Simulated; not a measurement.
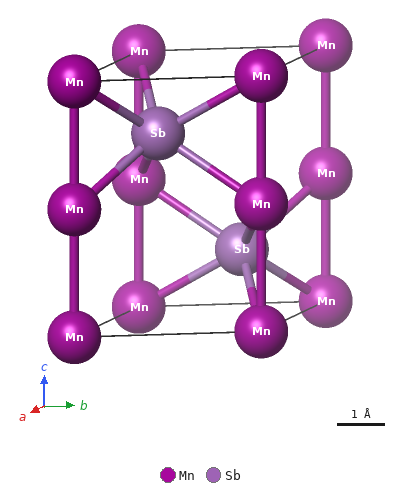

Figure 1. The input geometry (ball-and-stick view of the cell of the calculation, seen slightly off an axis). Near neighbours in the crystal (not all of them lie inside the picture): Mn has 2 Mn at 2.80 Å and 6 Sb at 2.75 Å; Sb has 6 Mn at 2.75 Å.

**Single-point calculation, with input and output: MnSb**

- system: MnSb (4 atoms in the cell)
- method: DFT, PBE, plane waves, PAW, Ueff = 8 eV on Mn d, spin-polarised

The structure derives from an entry of the Crystallography Open Database. Figures and captions count atoms from 1; the log counts them from 0 in places.

## Log
```
Mn: projections on atomic orbitals take those of the free atom [Ne] 3s2 3p6 3d5 4s2, of charge +0.00 (hamiltonian.pseudopotentials.projection_atoms); the dataset's partial waves leave at most 9.0e-7 of an orbital's norm unspanned inside its sphere
Sb: projections on atomic orbitals take those of the free atom [Kr] 4d10 5s2 5p3, of charge +0.00 (hamiltonian.pseudopotentials.projection_atoms); the dataset's partial waves leave at most 3.6e-6 of an orbital's norm unspanned inside its sphere
Engine: dft, aarch64-unknown-linux-gnu
Pseudopotentials: kind: paw
Pseudopotential: Mn, paw, valence charge 15, recommended cutoff 420 eV (normal), Mn.paw
Pseudopotential: Sb, paw, valence charge 15, recommended cutoff 420 eV (normal), Sb.paw
Functional definition: PBE
  parameter kappa = 0.804
  parameter beta = 0.06672455060314922
  exchange = pbe_x(kappa = kappa, mu = beta*pi^2/3)
  correlation = pbe_c(beta = beta)
Crystal: 4 atoms, lattice volume = 81.347 Å³
Basis set: ecut = 420 eV, 1591 PW (Γ), exchange–correlation on 90×90×120 points (27 copies of the dense FFT grid, shifted against one another)
Bands: 41, of which v1, the nominal top of the filled ones, is band 30 counted from 1 (29 counted from 0)
Symmetry: 24 space group operations
Space group: P63/mmc (ITA 194), of the structure as read, at distance tolerance 4.3e-5 Å
Magnetic group: BNS 194.263 (UNI 1493), of the structure as read, at distance tolerance 4.3e-5 Å
k-points: 95 of 1152
Non-local potential: Mn, projectors of the file, l = 0: 3, l = 1: 2, l = 2: 3, l = 3: 1
Non-local potential: Sb, projectors of the file, l = 0: 2, l = 1: 2, l = 2: 2, l = 3: 2
PAW form: soft (Blöchl's): semilocal exchange-correlation on the pseudo side does not see the compensation charge
PAW one-centre angular grid: Mn, 590 points (default); XC on 64 Gauss nodes
PAW one-centre angular grid: Sb, 590 points (default); XC on 64 Gauss nodes
Initial density: superposition of atomic densities (chi_scale 0.3, normalization cell)
Starting moments: Σ|m| = 7.82 μB on 4 of 4 sites
Initial wavefunctions: pseudopotential atomic-orbital guess
Functional: x = pbe(κ = 0.804, μ = 0.2195149727645171), c = pbe(β = 0.06672455060314922)
iter 1 solved again at ethr=6.32e-4 eV; its pass at ethr=3.10e-3 eV (dr2=3.79e-1 eV) is discarded
SCF iter   1: F=—  HF=-20759.264883 eV  |F-HF|=—  |Δ(HF+E_count)|=         —  Δρ=5.18e-2 (↑5.18e-2 ↓4.25e-2)  dr2=3.84e-1  dr2_m=1.56e0  M=8.299 μB ∫|m|=9.316 μB  β_m=1.00  ethr=6.32e-4  ⟨swp⟩=1.2  Hψ=40459  notcnv=0
preconditioner: auto → Kerker (q_TF=auto, 2.593 Å⁻¹)  [metal: Δε(μ)=0.017 eV  Ē_g=9.696 eV  σ=0.100 eV  W_gap=0.10  n_scr=22 (ndim 8)  ℏωp=20.2 eV  f_vac=0.000  D(μ)=1.40/eV (n_scr^D=2)]
spin=Collinear: Kerker preconditioning applied to the charge; magnetization (m = ρ↑ − ρ↓) channel mixes plain (no charge-response kernel on spin).
SCF iter   2: F=—  HF=-20759.730094 eV  |F-HF|=—  |Δ(HF+E_count)|=   4.65e-1  Δρ=9.67e-3 (↑8.65e-3 ↓9.67e-3)  dr2=1.78e-1  dr2_m=1.27e-2  M=8.267 μB ∫|m|=9.664 μB  β_m=1.00  ethr=6.32e-4  ⟨swp⟩=2.5  Hψ=15537  notcnv=0
SCF iter   3: F=—  HF=-20760.365087 eV  |F-HF|=—  |Δ(HF+E_count)|=   6.35e-1  Δρ=4.96e-3 (↑4.33e-3 ↓4.96e-3)  dr2=6.24e-2  dr2_m=1.54e-3  M=8.269 μB ∫|m|=9.779 μB  β_m=1.00  ethr=2.97e-4  ⟨swp⟩=2.0  Hψ=10930  notcnv=0  defer=128
SCF iter   4: F=—  HF=-20760.693928 eV  |F-HF|=—  |Δ(HF+E_count)|=   3.29e-1  Δρ=1.88e-3 (↑1.43e-3 ↓1.88e-3)  dr2=7.81e-3  dr2_m=6.38e-4  M=8.278 μB ∫|m|=9.835 μB  β_m=1.00  ethr=1.04e-4  ⟨swp⟩=2.1  Hψ=12861  notcnv=0  defer=146
SCF iter   5: F=—  HF=-20760.865265 eV  |F-HF|=—  |Δ(HF+E_count)|=   1.71e-1  Δρ=1.57e-3 (↑1.57e-3 ↓7.30e-4)  dr2=3.34e-3  dr2_m=4.22e-4  M=8.284 μB ∫|m|=9.852 μB  β_m=1.00  ethr=1.30e-5  ⟨swp⟩=2.0  Hψ=14594  notcnv=0  defer=171
SCF iter   6: F=—  HF=-20760.954688 eV  |F-HF|=—  |Δ(HF+E_count)|=   8.94e-2  Δρ=7.92e-4 (↑7.92e-4 ↓3.81e-4)  dr2=7.71e-4  dr2_m=9.78e-5  M=8.289 μB ∫|m|=9.860 μB  β_m=0.30  ethr=5.57e-6  ⟨swp⟩=2.0  Hψ=15041  notcnv=0  defer=220
Mixer restart at iter 6: flushing history
spin-set hold released at iteration 6 (site moments contracting): the magnetisation degrees of freedom join the quasi-Newton model from the next iteration; the mixer history was flushed
SCF iter   7: F=—  HF=-20761.001700 eV  |F-HF|=—  |Δ(HF+E_count)|=   4.70e-2  Δρ=7.34e-4 (↑7.34e-4 ↓3.63e-4)  dr2=3.77e-4  dr2_m=1.61e-4  M=8.293 μB ∫|m|=9.868 μB  β_m=0.65  ethr=1.28e-6  ⟨swp⟩=2.4  Hψ=13172  notcnv=0  defer=220
SCF iter   8: F=—  HF=-20761.049096 eV  |F-HF|=—  |Δ(HF+E_count)|=   4.74e-2  Δρ=3.71e-4 (↑3.71e-4 ↓3.17e-4)  dr2=6.90e-5  dr2_m=7.80e-5  M=8.302 μB ∫|m|=9.888 μB  β_m=0.82  ethr=6.28e-7  ⟨swp⟩=2.1  Hψ=14559  notcnv=0  defer=230
SCF iter   9: F=—  HF=-20761.049141 eV  |F-HF|=—  |Δ(HF+E_count)|=   4.45e-5  Δρ=1.26e-4 (↑5.62e-5 ↓1.26e-4)  dr2=3.22e-5  dr2_m=1.47e-6  M=8.303 μB ∫|m|=9.891 μB  β_m=0.91  ethr=1.15e-7  ⟨swp⟩=2.0  Hψ=11342  notcnv=0  defer=258
SCF iter  10: F=—  HF=-20761.049143 eV  |F-HF|=—  |Δ(HF+E_count)|=   1.67e-6  Δρ=8.65e-5 (↑8.65e-5 ↓2.83e-5)  dr2=6.17e-6  dr2_m=1.06e-6  M=8.303 μB ∫|m|=9.891 μB  β_m=0.82  ethr=5.37e-8  ⟨swp⟩=2.0  Hψ=12786  notcnv=0  defer=258
SCF iter  11: F=—  HF=-20761.049141 eV  |F-HF|=—  |Δ(HF+E_count)|=   1.83e-6  Δρ=2.28e-5 (↑2.28e-5 ↓1.10e-5)  dr2=9.81e-7  dr2_m=9.60e-8  M=8.303 μB ∫|m|=9.892 μB  β_m=0.90  ethr=1.03e-8  ⟨swp⟩=2.0  Hψ=12854  notcnv=0  defer=258
SCF iter  12: F=—  HF=-20761.049141 eV  |F-HF|=—  |Δ(HF+E_count)|=   1.54e-7  Δρ=7.19e-6 (↑4.72e-6 ↓7.19e-6)  dr2=1.32e-7  dr2_m=3.57e-9  M=8.303 μB ∫|m|=9.891 μB  β_m=0.95  ethr=1.64e-9  ⟨swp⟩=2.1  Hψ=9995  notcnv=0  defer=258
SCF iter  13: F=-20761.049141 eV  HF=-20761.049141 eV  |F-HF|=4.56e-9  |Δ(HF+E_count)|=   3.47e-8  Δρ=2.73e-6 (↑2.73e-6 ↓1.96e-6)  dr2=1.98e-8  dr2_m=2.78e-10  M=8.303 μB ∫|m|=9.891 μB  ethr=1.67e-10  ⟨swp⟩=7.5  Hψ=30322  notcnv=0
SCF 1 converged in 13 iterations: F = -20761.049141 eV  dr2 = 1.98e-8
  greatest PAW one-centre occupation: 1.003 electrons in one spin orbital (limit 2), on the Mn atom at site 0 (counted from 0), in its partial waves of l = 1
```

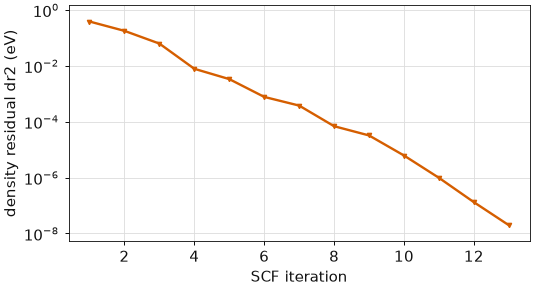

Figure 2. Convergence of the self-consistent field: density residual dr2 against the SCF iteration. The residual falls at every step.

```
SCF converged after 13 iterations
Magnetization: 8.3030 μB (34.1515 up, 25.8485 down)
Absolute magnetization: 9.9017 μB (∫|ρ↑−ρ↓|, with the PAW one-centre terms)
Spin contamination: 0.8858 ħ² per cell (⟨S²⟩ above its minimum at these occupations)
Per-site moments (μB) at R_I (Å): [(4.380318660042914, 1.1335885905217997), (4.380318660042923, 1.1335885905217997), (-0.24077926971357677, 1.1335885905217997), (-0.24077926971357697, 1.1335885905218)]
Free energy (F): -20761.049141 eV
Harris-Foulkes:  -20761.049141 eV  (|F-HF|=4.56e-9)
Internal energy: -20761.042950 eV  (E = F + TS)
E sigma→0 (E₀):  -20761.046045 eV
Entropy (-TS):   -0.006191 eV (-1.548 meV/atom)
Fermi energy:    13.429235 eV
--- Per-component energies (eV) ---
  E_band       = -825.368874
  E_kinetic    = 1019.807052
  E_local      = -7207.688372  (includes V_loc(G=0)·N_el)
  E_nonlocal   = 1228.416441
  E_hartree    = 3128.081867
  E_xc         = -503.759663
  E_vxc        = -482.938264  (∫ρ·V_xc dr)
  E_hubbard    = 3.251692  (on-site DFT+U / exact-exchange correction)
  E_vhub       = -36.117180  (the Hubbard potential's part of the band-sum identity)
  E_paw        = -11762.695574  (= ΣΔE_a)
  E_vpaw       = -1603.012860  (= ΣTr[D̂ρ^β])
  E_aug_tail   = -0.000022  (compensation charges beyond the density's cutoff)
  E_ewald      = -6666.456371
  E_smearing   = -0.006191  (= −TS)
  E_closure    = 0.000000  (closes the sum)
  Σ components = -20761.049141   (vs F -20761.049141, Δ=0.00e0)
--- Forces (eV/Å), atoms counted from 1 ---
  atom   1  Mn     0.00000000    -0.00000000     0.00000000
  atom   2  Mn     0.00000000    -0.00000000    -0.00000000
  atom   3  Sb    -0.00000000     0.00000000    -0.00000000
  atom   4  Sb     0.00000000    -0.00000000     0.00000000
  max |Σ_I F_I| component: 1.85e-17 eV/Å
--- Stress (GPa, compression-positive) ---
       19.936719      -0.000000      -0.000000
       -0.000000      19.936719      -0.000000
       -0.000000      -0.000000      23.874626
  P = ⅓ Tr σ = 21.2494 GPa (212.494 kbar)
--- Band table (eV; the first three rows and the last of 190) ---
  k-point 0 ↑: bands = ["-69.3402", "-69.3297", "-38.1460", "-38.0760", "-38.0760", "-38.0652", "-38.0652", "-38.0327", "-15.2246", "-15.2246", "-15.1947", "-15.1947", "-15.1889", "-15.1874", "-15.1874", "-15.1869", "-15.1869", "-15.1868", "1.2967", "4.4588", "4.7529", "4.9062", "4.9062", "5.1360", "5.1360", "5.3290", "5.5508", "5.5508", "6.1450", "6.1450", "9.3441", "13.6026", "13.6026", "14.7489", "14.7489", "15.9480", "16.3587", "17.3594", "18.8438", "18.8438", "20.3000"]
  k-point 1 ↑: bands = ["-69.3396", "-69.3298", "-38.1420", "-38.0757", "-38.0757", "-38.0656", "-38.0656", "-38.0373", "-15.2234", "-15.2234", "-15.1957", "-15.1957", "-15.1889", "-15.1874", "-15.1874", "-15.1871", "-15.1871", "-15.1868", "1.3694", "4.3515", "4.5142", "4.9431", "4.9431", "5.1537", "5.1537", "5.5008", "5.5331", "5.5331", "6.0884", "6.0884", "9.5885", "13.6845", "13.6845", "14.7450", "14.7450", "15.8112", "16.0639", "17.6115", "18.7260", "18.7260", "19.9134"]
  k-point 2 ↑: bands = ["-69.3380", "-69.3304", "-38.1305", "-38.0745", "-38.0745", "-38.0669", "-38.0669", "-38.0502", "-15.2200", "-15.2200", "-15.1986", "-15.1986", "-15.1886", "-15.1875", "-15.1875", "-15.1875", "-15.1875", "-15.1870", "1.5856", "3.6833", "4.6716", "5.0481", "5.0481", "5.2068", "5.2068", "5.4829", "5.4829", "5.5606", "5.9338", "5.9338", "10.2651", "13.9046", "13.9046", "14.7204", "14.7204", "14.7762", "16.3931", "17.8424", "18.4901", "18.4901", "19.2458"]
  k-point 94 ↓: bands = ["-64.5771", "-64.5771", "-33.4216", "-33.4216", "-33.4043", "-33.4043", "-33.4039", "-33.4039", "-15.2659", "-15.2659", "-15.2609", "-15.2609", "-15.2398", "-15.2398", "-15.2386", "-15.2386", "-15.2355", "-15.2355", "4.0593", "4.0593", "8.6043", "8.6043", "8.8038", "8.8038", "13.0884", "13.0884", "16.3843", "16.3843", "16.6468", "16.6468", "17.1608", "17.1608", "17.7009", "17.7009", "18.8427", "18.8427", "19.7594", "19.7594", "20.5725", "20.5725", "21.8580"]
Occupation matrices written to [file]
```

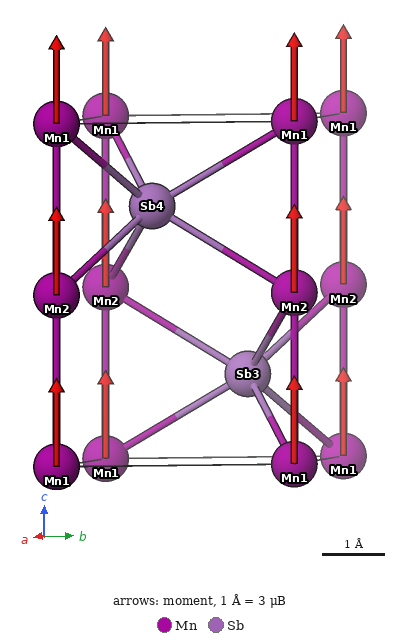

Figure 3. Magnetic moments of the sites as red arrows (ball-and-stick view of the cell of the calculation, seen at an oblique angle; atoms are numbered from 1 in the order of the input); small moments hardly show. The run is collinear, so the axis drawn is arbitrary. Site moments: Mn1, Mn2 (4.38 μB); Sb3, Sb4 (−0.24 μB). They are counted near the atoms and needn't add up to the moment of the cell.

The run was set up as follows.

## Input
```yaml
crystal:
  lattice:
    - [4.0966251553, 0.0, 0.0]
    - [-2.0483125777, 3.5477814543, 0.0]
    - [0.0, 0.0, 5.5970072295]
  atoms:
    - { symbol: Mn, position: [0.0, 0.0, 0.0], spin: 3.77 }
    - { symbol: Mn, position: [0.0, 0.0, 0.5], spin: 3.77 }
    - { symbol: Sb, position: [0.3333333333, 0.6666666667, 0.25], spin: -0.14 }
    - { symbol: Sb, position: [0.6666666667, 0.3333333333, 0.75], spin: -0.14 }
basis:
  ecutwfc: 420
  xc_grid: 3
kpoints:
  mp_grid: { grid: [12, 12, 8] }
hamiltonian:
  xc: pbe
  hubbard: { sites: [{ species: Mn, l: d, u_eff: 8.0 }], double_counting: fll }
scf:
  occupations: { method: gaussian, width: 0.1 }
  initial_density: { chi_scale: 0.3 }
output:
  forces: true
  eigenvalues: true
  stress: true
magnetization:
  spin_polarized: true
```

Launched with:
```bash
dft run input.yaml --threads 1 --pin off --max-ram 2560MiB --backend cpu --events-out ev --progress --plain --runs-dir out
```

## Key numbers

| quantity | value |
| --- | --- |
| outcome | converged |
| space group (tolerance 0.01 Å) | P6₃/mmc (194) |
| electrons treated | 60 |
| free energy | −20761.0491 eV |
| Fermi energy | 13.429 eV |
| gap on the k-point mesh | none (metallic) |
| net moment of the cell | 8.30 μB |
| integrated absolute moment | 9.90 μB |
| pressure | 21.25 GPa |
| largest force (length of the vector) | under 0.001 eV/Å |
| hardware | 1 thread of Arm Neoverse V2, 112 GiB of memory available, shared host |
| wall time | 56 s |
| peak memory | 0.9 GiB |

Settings chosen away from the usual ones: hamiltonian.hubbard set to {"sites": [{"species": "Mn", "l": "d", "u_eff": 8.0}], "double_counting": "fll"}; basis.xc_grid set to 3; scf.initial_density.chi_scale set to 0.3. The cell is under a pressure of 21 GPa at this level, so it is not at its equilibrium volume.
